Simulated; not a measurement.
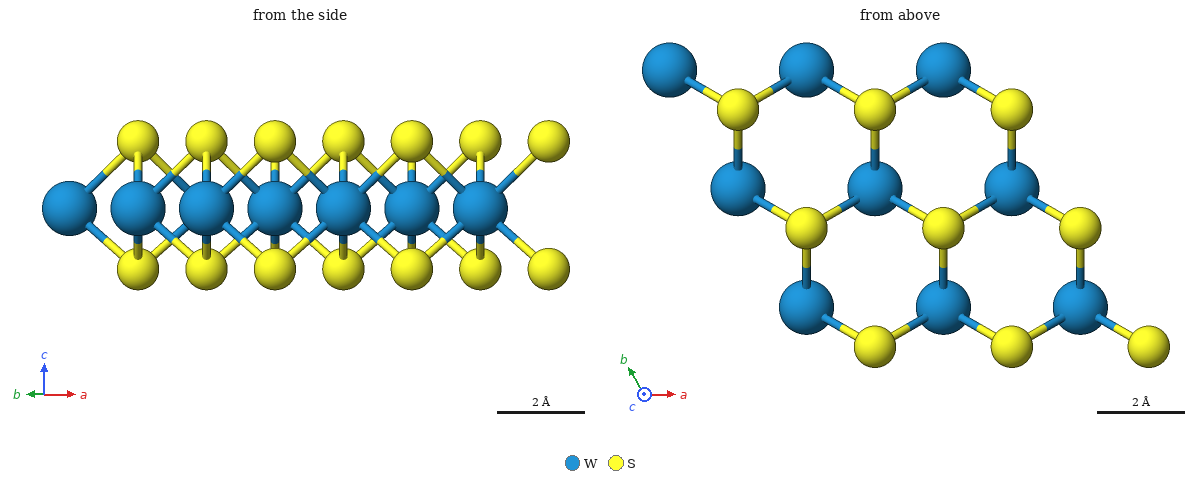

A ball-and-stick picture of a periodic sheet, seen from the side and from above. The surface normal points up in side views; the vacuum is left out. 3×3 cells are drawn in the plane, with atoms at the edges repeated.

The cell holds 1 W, 2 S.

Which species face the vacuum on either side?

Answer. The top face ends in S, the bottom face in S. The two faces are alike.

Estimate the thickness.

Answer. About 3.0 Å from the lowest to the highest atom.

Name the atomic layers in order from the top face down.

Answer. Three planes: S / W / S.

How are the atoms bonded?

Answer. W is linked to six S in a trigonal prismatic arrangement at about 2.3 to 2.4 Å. S bonds to three W in a trigonal pyramidal arrangement at about 2.3 to 2.4 Å. Not all metal-metal contacts are counted. The bonds build WS2 layers parallel to the surface.

Starting structure: a structure listed in the Materials Project. The cell was then strained or its atoms displaced on purpose. A calculation with the program used it as input.

At this level of theory the run's own cell isn't at rest (forces up to 2.7 eV/Å), so its distances can differ from those at equilibrium, the more so the softer the solid.

Timing: the LDA single point behind this (3 atoms in its input) took 7.6 s of wall time on one thread of Intel Xeon at 2.7 GHz, with a peak memory of 0.39 GiB. The command was `dft run input.yaml --threads 1 --pin off --max-ram 2560MiB --backend cpu --events-out ev --progress --plain --runs-dir out`. The host was shared, so the time is rough. The program was a development build.
